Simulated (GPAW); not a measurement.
# Which line is the isotropic one? ²³Na in NaMnF₄

NaMnF₄, monoclinic, space group P2₁/c (No. 14). Its Mn ions each carry a spin of 2, and some of their spin density reaches the other nuclei. That density was computed in GPAW with revPBE (U = 3.9 eV on Mn), relaxed atoms and all moments parallel, and scaled down to the polarisation that a field gives above the ordering temperature, as S(S + 1)/(T − θ), with θ set to zero, which leaves the size of the shifts rough. The spread of the sidebands comes from the dipole fields of the ions. The spectra are drawn for 9.4 T (105.9 MHz) and 340 K, with lines of a set width; real ones are often much broader and then run together.

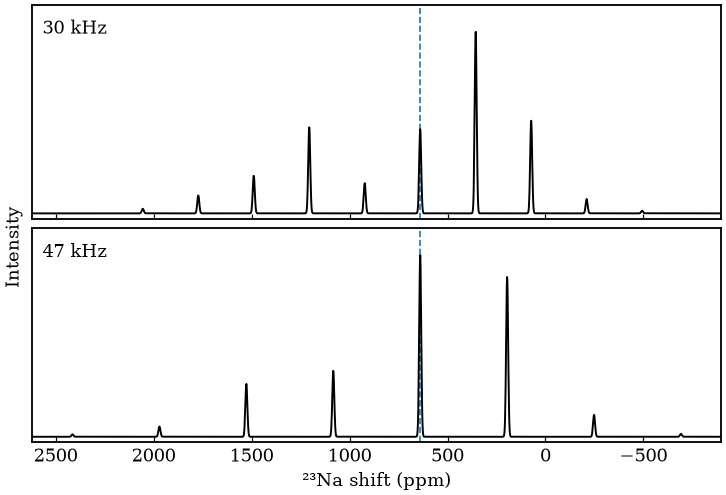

The isotropic line stands at 640 ppm (dashed) in both spectra. All others are sidebands, 283 ppm apart at 30 kHz and 444 ppm at 47 kHz, so they move when the rate changes and give themselves away. At 30 kHz a sideband is even stronger than the isotropic line. Orbital shifts and those from an anisotropic g aren't included. Quadrupolar couplings are left out too.

Measured cost: 3 min on 4 MPI ranks of Arm Neoverse V1, shared host (GPAW, SCF, revPBE+U, spin-polarised, NaMnF4, 12 atoms, k-mesh 4×4×4, cutoff 500 eV).
